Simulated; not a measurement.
**CsCrI3: geometry relaxation (part 1 of 2)**

The run: geometry relaxation of CsCrI3 (P6₃/mmc, 10 atoms in the cell). Method and program: DFT PBEsol, scalar-relativistic, plane waves, PAW, spin-polarised.

The structure derives from a Materials Project entry. It belongs to a series of runs on one base structure; here: structure listed in a database for this formula (P6_3/mmc, No. 194). Figures and captions count atoms from 1; the log counts them from 0 in places.

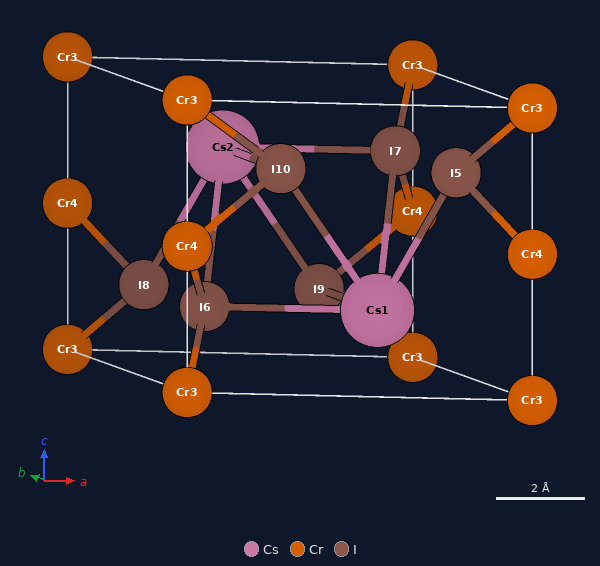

The starting structure (ball-and-stick view of the cell of the calculation, seen slightly off an axis; atoms are numbered from 1 in the order of the input). An atom can appear more than once, as a periodic image.

Summary

```tsv
quantity	value
outcome	converged
space group (tolerance 0.01 Å)	P6₃/mmc (194)
electrons treated	148
free energy	−62471.3973 eV
Fermi energy	7.399 eV
gap on the k-point mesh	none (metallic)
net moment of the cell	8.00 μB
integrated absolute moment	8.42 μB
pressure	−0.01 GPa
final volume	368.84 Å³
largest force (length of the vector) at the end	under 0.001 eV/Å
final cell	a = 7.969 Å, b = 7.969 Å, c = 6.706 Å, α = 90.00°, β = 90.00°, γ = 120.00°
hardware	1 thread of Arm Neoverse V1, 24 GiB of memory available, shared host
wall time	6.4 min
peak memory	1.6 GiB
```

Notes

The electronic state found may not be the lowest one. The program warns: another magnetic order may lie lower.

Input file
```yaml
crystal:
  lattice:
    - [7.969228103, 0.0, 0.0]
    - [-3.9846140515, 6.9015539858, 0.0]
    - [0.0, 0.0, 6.7061415114]
  atoms:
    - { symbol: Cs, position: [0.6666666667, 0.3333333333, 0.25] }
    - { symbol: Cs, position: [0.3333333333, 0.6666666667, 0.75] }
    - { symbol: Cr, position: [0.0, 0.0, 0.0], spin: 3.96 }
    - { symbol: Cr, position: [0.0, 0.0, 0.5], spin: 3.96 }
    - { symbol: I, position: [0.8359080432, 0.1640919568, 0.75] }
    - { symbol: I, position: [0.1640919568, 0.3281839135, 0.25] }
    - { symbol: I, position: [0.8359080432, 0.6718160865, 0.75] }
    - { symbol: I, position: [0.1640919568, 0.8359080432, 0.25] }
    - { symbol: I, position: [0.6718160865, 0.8359080432, 0.25] }
    - { symbol: I, position: [0.3281839135, 0.1640919568, 0.75] }
basis:
  ecutwfc: 420
kpoints:
  mp_grid: { grid: [6, 6, 6] }
hamiltonian:
  xc: pbesol
scf:
  occupations: { method: gaussian, width: 0.1 }
output:
  forces: true
  stress: true
  eigenvalues: true
  populations: true
magnetization:
  spin_polarized: true
relax:
  adjacent_minimum: "off"
  f_tol: 0.01
  max_steps: 80
  cell: { stress_tol: 0.05 }
```

Launch command:
```bash
dft run input.yaml --threads 1 --pin off --max-ram 2560MiB --backend cpu --events-out ev --progress --plain --runs-dir out
```

Output
```
Engine: dft, aarch64-unknown-linux-gnu
Pseudopotentials: kind: paw
Pseudopotential: Cs, paw, valence charge 9, recommended cutoff 420 eV (normal), Cs.paw
Pseudopotential: Cr, paw, valence charge 14, recommended cutoff 420 eV (normal), Cr.paw
Pseudopotential: I, paw, valence charge 17, recommended cutoff 420 eV (normal), I.paw
Functional definition: PBEsol
  exchange = pbesol_x
  correlation = pbesol_c
Crystal: 10 atoms, lattice volume = 368.838 Å³
Basis set: ecut = 420 eV, 7193 PW (Γ), exchange–correlation on 108×108×90 points (8 copies of the dense FFT grid, shifted against one another)
Bands: 94, of which v1, the nominal top of the filled ones, is band 74 counted from 1 (73 counted from 0)
Symmetry: 24 space group operations
Space group: P63/mmc (ITA 194), of the structure as read, at distance tolerance 7.2e-5 Å
Magnetic group: BNS 194.263 (UNI 1493), of the structure as read, at distance tolerance 7.2e-5 Å
k-points: 28 of 216
Non-local potential: Cs, projectors of the file, l = 0: 3, l = 1: 2, l = 2: 2, l = 3: 2
Non-local potential: Cr, projectors of the file, l = 0: 3, l = 1: 2, l = 2: 3, l = 3: 1
Non-local potential: I, projectors of the file, l = 0: 2, l = 1: 2, l = 2: 2, l = 3: 2
PAW form: soft (Blöchl's): semilocal exchange-correlation on the pseudo side does not see the compensation charge
PAW frozen core: Cs, regenerated for the run's functional, and the local potential with it (the file was generated under x = pbe(κ = 0.804, μ = 0.2195149727645171), c = pbe(β = 0.06672455060314922))
PAW frozen core: Cr, regenerated for the run's functional, and the local potential with it (the file was generated under x = pbe(κ = 0.804, μ = 0.2195149727645171), c = pbe(β = 0.06672455060314922))
PAW frozen core: I, regenerated for the run's functional, and the local potential with it (the file was generated under x = pbe(κ = 0.804, μ = 0.2195149727645171), c = pbe(β = 0.06672455060314922))
PAW one-centre angular grid: Cs, 194 points (default); XC on 64 Gauss nodes
PAW one-centre angular grid: Cr, 590 points (default); XC on 64 Gauss nodes
PAW one-centre angular grid: I, 590 points (default); XC on 64 Gauss nodes
Initial density: superposition of atomic densities (chi_scale 0.1, normalization cell, long waves kept (reshape's long-wave potential 0.00 eV rms))
Starting moments: Σ|m| = 7.92 μB on 2 of 10 sites
Initial wavefunctions: pseudopotential atomic-orbital guess
Functional: x = pbesol(κ = 0.804, μ = 0.12345679012345678), c = pbesol(β = 0.046)
SCF iter   1: F=—  HF=-62476.098279 eV  |F-HF|=—  |Δ(HF+E_count)|=         —  Δρ=3.62e-2 (↑3.62e-2 ↓1.80e-2)  dr2=1.85e1  dr2_m=6.02e-1  M=7.969 μB ∫|m|=8.371 μB  β_m=0.30  ethr=3.10e-3  ⟨swp⟩=8.2  Hψ=22671  notcnv=0  defer=78
Mixer restart at iter 1: flushing history
preconditioner: auto → Kerker (q_TF=auto, 2.343 Å⁻¹)  [metal: Δε(μ)=0.009 eV  Ē_g=8.897 eV  σ=0.100 eV  W_gap=0.05  n_scr=70 (ndim 8)  ℏωp=15.9 eV  f_vac=0.029  D(μ)=4.81/eV (n_scr^D=20)]
spin=Collinear: Kerker preconditioning applied to the charge; magnetization (m = ρ↑ − ρ↓) channel mixes plain (no charge-response kernel on spin).
SCF iter   2: F=—  HF=-62473.568038 eV  |F-HF|=—  |Δ(HF+E_count)|=    2.53e0  Δρ=1.59e-2 (↑1.59e-2 ↓1.18e-2)  dr2=6.67e0  dr2_m=1.26e-1  M=7.999 μB ∫|m|=8.375 μB  β_m=0.43  ethr=3.10e-3  ⟨swp⟩=3.5  Hψ=10697  notcnv=0  defer=617
SCF iter   3: F=—  HF=-62471.917891 eV  |F-HF|=—  |Δ(HF+E_count)|=    1.65e0  Δρ=6.15e-3 (↑6.15e-3 ↓5.95e-3)  dr2=1.60e0  dr2_m=1.23e-2  M=8.000 μB ∫|m|=8.401 μB  β_m=0.60  ethr=3.10e-3  ⟨swp⟩=3.1  Hψ=7510  notcnv=0  defer=613
SCF iter   4: F=—  HF=-62471.516939 eV  |F-HF|=—  |Δ(HF+E_count)|=   4.01e-1  Δρ=3.05e-3 (↑3.05e-3 ↓2.78e-3)  dr2=4.00e-1  dr2_m=2.68e-4  M=8.000 μB ∫|m|=8.405 μB  β_m=0.80  ethr=1.08e-3  ⟨swp⟩=3.4  Hψ=8139  notcnv=0  defer=611
SCF iter   5: F=—  HF=-62471.408385 eV  |F-HF|=—  |Δ(HF+E_count)|=   1.09e-1  Δρ=1.78e-3 (↑1.78e-3 ↓1.10e-3)  dr2=7.54e-2  dr2_m=1.36e-3  M=8.000 μB ∫|m|=8.404 μB  β_m=0.90  ethr=2.71e-4  ⟨swp⟩=3.0  Hψ=7825  notcnv=0  defer=608
SCF iter   6: F=—  HF=-62471.399281 eV  |F-HF|=—  |Δ(HF+E_count)|=         —  Δρ=1.17e-3 (↑1.17e-3 ↓8.67e-4)  dr2=2.42e-2  dr2_m=1.07e-4  M=8.000 μB ∫|m|=8.416 μB  β_m=0.90  ethr=5.09e-5  ⟨swp⟩=2.2  Hψ=7785  notcnv=0  defer=600
Mixer restart at iter 6: flushing history
SCF iter   7: F=—  HF=-62471.400450 eV  |F-HF|=—  |Δ(HF+E_count)|=   1.17e-3  Δρ=1.48e-3 (↑1.48e-3 ↓3.74e-4)  dr2=1.07e-2  dr2_m=1.63e-3  M=8.000 μB ∫|m|=8.404 μB  β_m=0.76  ethr=1.64e-5  ⟨swp⟩=2.1  Hψ=9984  notcnv=0  defer=600
SCF iter   8: F=—  HF=-62471.398219 eV  |F-HF|=—  |Δ(HF+E_count)|=   2.23e-3  Δρ=2.79e-4 (↑2.79e-4 ↓2.70e-4)  dr2=3.79e-3  dr2_m=1.11e-6  M=8.000 μB ∫|m|=8.411 μB  β_m=0.88  ethr=7.22e-6  ⟨swp⟩=2.0  Hψ=9852  notcnv=0  defer=600
SCF iter   9: F=—  HF=-62471.397644 eV  |F-HF|=—  |Δ(HF+E_count)|=   5.76e-4  Δρ=1.78e-4 (↑1.78e-4 ↓1.29e-4)  dr2=1.33e-3  dr2_m=6.61e-6  M=8.000 μB ∫|m|=8.408 μB  β_m=0.94  ethr=2.56e-6  ⟨swp⟩=2.0  Hψ=6265  notcnv=0  defer=600
SCF iter  10: F=—  HF=-62471.397289 eV  |F-HF|=—  |Δ(HF+E_count)|=   3.55e-4  Δρ=1.42e-4 (↑1.42e-4 ↓5.38e-5)  dr2=1.72e-4  dr2_m=1.14e-5  M=8.000 μB ∫|m|=8.410 μB  β_m=0.94  ethr=9.02e-7  ⟨swp⟩=2.0  Hψ=6934  notcnv=0  defer=600
SCF iter  11: F=—  HF=-62471.397255 eV  |F-HF|=—  |Δ(HF+E_count)|=   3.40e-5  Δρ=7.63e-5 (↑7.63e-5 ↓3.07e-5)  dr2=4.18e-5  dr2_m=2.02e-6  M=8.000 μB ∫|m|=8.410 μB  β_m=0.97  ethr=1.16e-7  ⟨swp⟩=2.2  Hψ=9276  notcnv=0  defer=600
SCF iter  12: F=—  HF=-62471.397252 eV  |F-HF|=—  |Δ(HF+E_count)|=   3.47e-6  Δρ=5.26e-6 (↑5.26e-6 ↓4.14e-6)  dr2=6.23e-7  dr2_m=3.62e-9  M=8.000 μB ∫|m|=8.410 μB  β_m=0.99  ethr=2.82e-8  ⟨swp⟩=2.1  Hψ=8450  notcnv=0  defer=600
SCF iter  13: F=—  HF=-62471.397252 eV  |F-HF|=—  |Δ(HF+E_count)|=   3.84e-7  Δρ=1.52e-6 (↑1.43e-6 ↓1.52e-6)  dr2=6.08e-8  dr2_m=4.80e-10  M=8.000 μB ∫|m|=8.410 μB  β_m=0.99  ethr=4.21e-10  ⟨swp⟩=2.0  Hψ=7305  notcnv=0  defer=600
SCF iter  14: F=-62471.397252 eV  HF=-62471.397252 eV  |F-HF|=4.18e-9  |Δ(HF+E_count)|=   6.70e-8  Δρ=5.14e-7 (↑5.14e-7 ↓5.07e-7)  dr2=7.23e-9  dr2_m=2.87e-11  M=8.000 μB ∫|m|=8.410 μB  ethr=4.11e-11  ⟨swp⟩=14.6  Hψ=30974  notcnv=0
SCF 1 converged in 14 iterations: F = -62471.397252 eV  dr2 = 7.23e-9
  greatest PAW one-centre occupation: 1.000 electrons in one spin orbital (limit 2), on the Cr atom at site 2 (counted from 0), in its partial waves of l = 0
relax step   1: F+E_penalty+E_count = -62471.39725207 eV  Δ(F+E_penalty+E_count) = +0.000e0 eV  max|allowed force component| = 4.610e-4 eV/Å  Δτ_max = 0.0000 Å  P = -0.009 GPa  Ω = 368.838 Å³  (14 SCF iters, dr2 threshold 1.00e-7 eV, accepted)
Initial density: handed on by an earlier stage of this run
Starting moments: Σ|m| = 7.92 μB on 2 of 10 sites; this step starts from the density that it was given
Initial wavefunctions: pseudopotential atomic-orbital guess (no wavefunctions were taken with the density)
iter 1 solved again at ethr=6.79e-7 eV; its pass at ethr=3.10e-3 eV (dr2=1.00e-3 eV) is discarded
SCF iter   1: F=—  HF=-62471.397150 eV  |F-HF|=—  |Δ(HF+E_count)|=         —  Δρ=7.60e-7 (↑7.60e-7 ↓6.18e-7)  dr2=1.19e-8  dr2_m=2.65e-10  M=8.000 μB ∫|m|=8.410 μB  β_m=0.65  ethr=6.79e-7  ⟨swp⟩=3.9  Hψ=37560  notcnv=0
eigensolver tolerance schedule: the retry pair's looser diagonalisation over-reported the residual by 84542.21 of it (diagonalisation noise at an unbounded share of the residual, at the tolerance the schedule requests for it); recorded, not acted on — ethr = c·dr2/N_el stays at c = 1.0e-1
preconditioner: auto → Kerker (q_TF=auto, 2.013 Å⁻¹)  [metal: Δε(μ)=0.005 eV  Ē_g=9.373 eV  σ=0.100 eV  W_gap=0.03  n_scr=46 (ndim 8)  ℏωp=15.9 eV  f_vac=0.052  D(μ)=4.69/eV (n_scr^D=20)]
spin=Collinear: Kerker preconditioning applied to the charge; magnetization (m = ρ↑ − ρ↓) channel mixes plain (no charge-response kernel on spin).
SCF iter   2: F=—  HF=-62471.397252 eV  |F-HF|=—  |Δ(HF+E_count)|=   1.02e-4  Δρ=9.32e-7 (↑9.32e-7 ↓3.50e-7)  dr2=6.08e-9  dr2_m=5.89e-10  M=8.000 μB ∫|m|=8.410 μB  β_m=0.45  ethr=8.03e-12  ⟨swp⟩=4.0  Hψ=13110  notcnv=0
SCF iter   3: F=—  HF=-62471.397252 eV  |F-HF|=—  |Δ(HF+E_count)|=  5.82e-11  Δρ=3.25e-7 (↑3.25e-7 ↓2.75e-7)  dr2=2.59e-9  dr2_m=3.01e-11  M=8.000 μB ∫|m|=8.410 μB  β_m=0.73  ethr=4.11e-12  ⟨swp⟩=2.0  Hψ=6729  notcnv=0
SCF iter   4: F=—  HF=-62471.397252 eV  |F-HF|=—  |Δ(HF+E_count)|=   2.02e-9  Δρ=2.78e-7 (↑2.78e-7 ↓1.19e-7)  dr2=6.60e-10  dr2_m=5.39e-11  M=8.000 μB ∫|m|=8.410 μB  β_m=0.80  ethr=1.75e-12  ⟨swp⟩=2.0  Hψ=6896  notcnv=0
SCF iter   5: F=—  HF=-62471.397252 eV  |F-HF|=—  |Δ(HF+E_count)|=  4.07e-10  Δρ=1.85e-7 (↑1.85e-7 ↓7.07e-8)  dr2=3.34e-10  dr2_m=2.04e-11  M=8.000 μB ∫|m|=8.410 μB  β_m=0.90  ethr=1.00e-12  ⟨swp⟩=2.0  Hψ=5760  notcnv=0
SCF iter   6: F=—  HF=-62471.397252 eV  |F-HF|=—  |Δ(HF+E_count)|=  1.46e-11  Δρ=5.63e-8 (↑5.63e-8 ↓3.81e-8)  dr2=6.04e-11  dr2_m=1.60e-12  M=8.000 μB ∫|m|=8.410 μB  β_m=0.91  ethr=1.00e-12  ⟨swp⟩=1.5  Hψ=5505  notcnv=0
SCF iter   7: F=-62471.397252 eV  HF=-62471.397252 eV  |F-HF|=1.46e-11  |Δ(HF+E_count)|=  1.46e-11  Δρ=2.91e-8 (↑2.91e-8 ↓2.46e-8)  dr2=1.21e-11  dr2_m=1.51e-13  M=8.000 μB ∫|m|=8.410 μB  ethr=1.00e-12  ⟨swp⟩=6.6  Hψ=21207  notcnv=0
SCF 2 converged in 7 iterations: F = -62471.397252 eV  dr2 = 1.21e-11
relax step   2: F+E_penalty+E_count = -62471.39725207 eV  Δ(F+E_penalty+E_count) = -1.703e-9 eV  max|allowed force component| = 4.649e-4 eV/Å  Δτ_max = 0.0000 Å  P = -0.009 GPa  Ω = 368.838 Å³  stress off target by 2.82e-2 GPa  SCF on the basis re-selected at this cell (its energy is not comparable with the rows above)  (7 SCF iters)
```

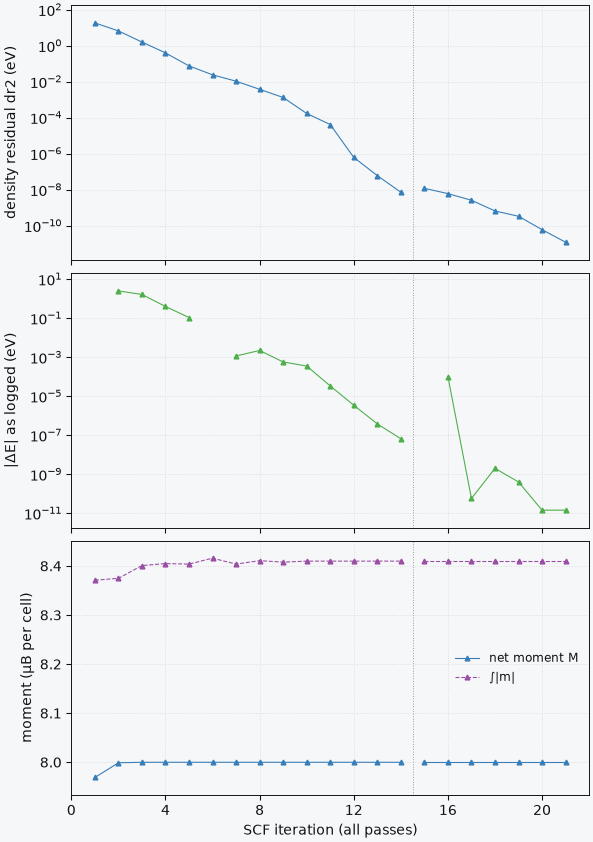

Convergence of the self-consistent field: density residual dr2, size of the energy change and magnetic moment against the SCF iteration. The dotted lines part the SCF passes of the relaxation: geometry steps, rejected trials and re-solves on a re-selected basis. The passes take 14 and 7 iterations. The net moment stays at 8.0 μB per cell.

```
basis re-selected at this cell: Δ(F+E_penalty+E_count) = -1.703e-9 eV, ΔP = +0.000 GPa vs the last step (what re-selecting the basis moved, of the pressure what is left beyond the Pulay correction that the steps carried, after the strain that the cell walked since its last selection, with what the two solves' SCF thresholds leave and, on support functions, any second-order correction that the steps lacked; it is no measure of the basis error at this ecutwfc). This SCF's stress stands 2.82e-2 GPa from its target on what of the cell is left free (relax.cell.stress_tol is 5.00e-2 GPa) and its largest allowed force component is 4.65e-4 eV/Å (relax.f_tol is 1.00e-2 eV/Å): within both
WARN: an SCF from antiferromagnetic starting moments (0.00, 0.00, -3.96, 3.96, 0.00, 0.00, 0.00, 0.00, 0.00, 0.00 Bohr magnetons, atom by atom) was not made, by what the run has read of turns of its moments that order reads lower: the deck asks for what bars it, or types moments that do (magnetization.spin_polarized, in the input reference, names some of the keys), or the run goes by scf.lower_state_search: light, the default, which as a rule tries one only behind a close that has lost an order of both signs, or on which an open d or half-filled 4f shell of a PAW file has lost a moment that was set nearer to Hund's than to what is left; or, under a Hubbard U, one that names an f shell that the input leaves bare beside given moments, or a larger moment for a shell of low spin that is given one. standard, with a start from the atoms, tries one behind each close (in a relaxation, ahead of its steps or at their end). To set out from that order, type those moments (crystal.atoms[].spin; where shells were raised to Hund's moment, beside crystal.symmetry.detect: false) under scf.lower_state_search: light. The bands of the close that named these starting moments, or of the one ahead of a search that led to it (under cold or Methfessel-Paxton smearing those of the Gaussian ahead of it) read a cost of -43.28 meV for the turn to them, carried on from a small turn (-43.28 by the pairs of d shells alone)
SCF converged after 7 iterations
Magnetization: 8.0000 μB (78.0000 up, 70.0000 down)
Absolute magnetization: 8.4158 μB (∫|ρ↑−ρ↓|, with the PAW one-centre terms)
Spin contamination: 0.1384 ħ² per cell (⟨S²⟩ above its minimum at these occupations)
```
